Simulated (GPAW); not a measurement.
# The band structure of WSe₂

WSe₂ (space group P6₃/mmc, No. 194); a = 3.290 Å and c = 12.970 Å. The bands below were computed with PBE in GPAW (a plane-wave cutoff of 450 eV). Dots are the computed points. Zero is the top of the valence band.

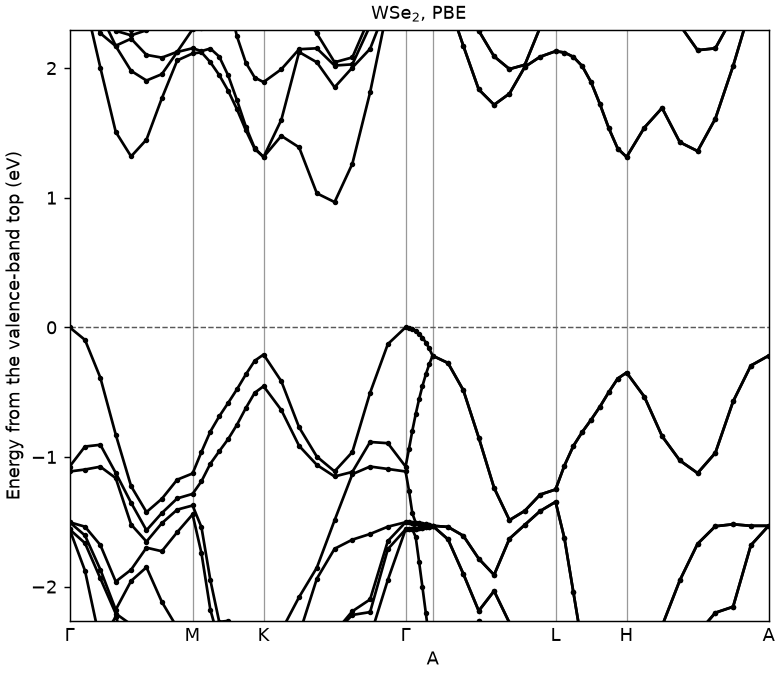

On the lines shown, the highest filled state is at Γ, the lowest empty one between K and Γ (about 50 % of the way from K). The gap between them is 0.97 eV and indirect; the smallest vertical gap is 1.52 eV, at K. PBE as a rule gives too small a gap, so the measured one is probably larger. Spin–orbit coupling is left out; with W in the crystal it would split and shift some of these bands, gaps included.

Measured cost of this study's runs, whether or not they are used above (GPAW, PBE, WSe2, 6 atoms, cutoff 450 eV), all on 4 MPI ranks of Arm Neoverse V1, shared host:

| run | k-mesh | wall time |
| --- | --- | --- |
| SCF | 9×9×2 | 19 s |
| bands | – | 32 s |

Each time is that of one step. Some steps read the files of earlier runs, which need not all be listed here.
